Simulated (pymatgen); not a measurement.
# Simulated X-ray powder pattern of CaSb₂

CaSb₂ in the monoclinic space group P2₁/m; a = 4.697 Å, b = 4.271 Å, c = 9.001 Å and β = 103.0° (computed by DFT). The X-ray powder pattern was calculated from the crystal structure from 0° to 17° for Mo Kα₁ radiation (0.7093 Å) (kinematic theory, neutral, spherical atoms, B factors of 0.6 to 1.1 Å²). Lines under 2 % of the strongest are left out. Each line is drawn as a peak 0.07° wide.

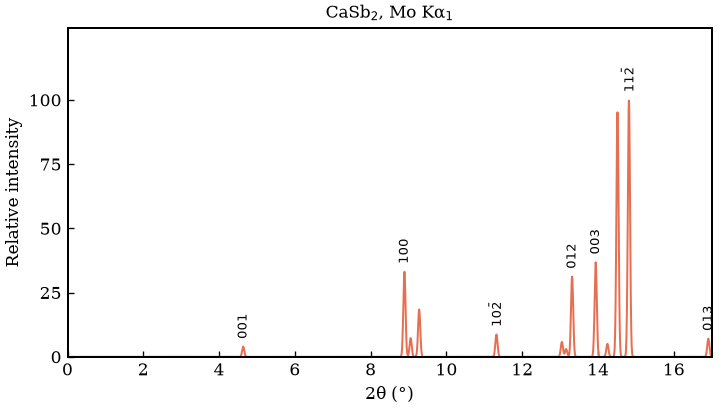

The highest line, (112̄), stands at 2θ = 14.81° (d = 2.751 Å). The next strongest, (111) at 14.51°, reaches 95 % of it. The first line, (001) at 4.64°, comes from the widest-spaced planes that reflect noticeably, 8.769 Å apart. The lines (001), (002) and (003) are orders of reflection by the same planes, stacked along the long c axis.

The nine strongest lines:

| 2θ (°) | d (Å) | hkl | planes | relative intensity |
| --- | --- | --- | --- | --- |
| 8.89 | 4.576 | 100 | 2 | 33 |
| 9.05 | 4.494 | 101̄ | 2 | 7 |
| 9.28 | 4.385 | 002 | 2 | 18 |
| 11.32 | 3.597 | 102̄ | 2 | 9 |
| 13.31 | 3.059 | 012 | 4 | 31 |
| 13.94 | 2.923 | 003 | 2 | 37 |
| 14.51 | 2.808 | 111 | 4 | 95 |
| 14.81 | 2.751 | 112̄ | 4 | 100 |
| 16.91 | 2.412 | 013 | 4 | 7 |

Run time: 5.5 s on 1 thread of Intel Xeon Platinum 8488C (Sapphire Rapids), shared host (pymatgen, X-ray powder pattern, CaSb2).
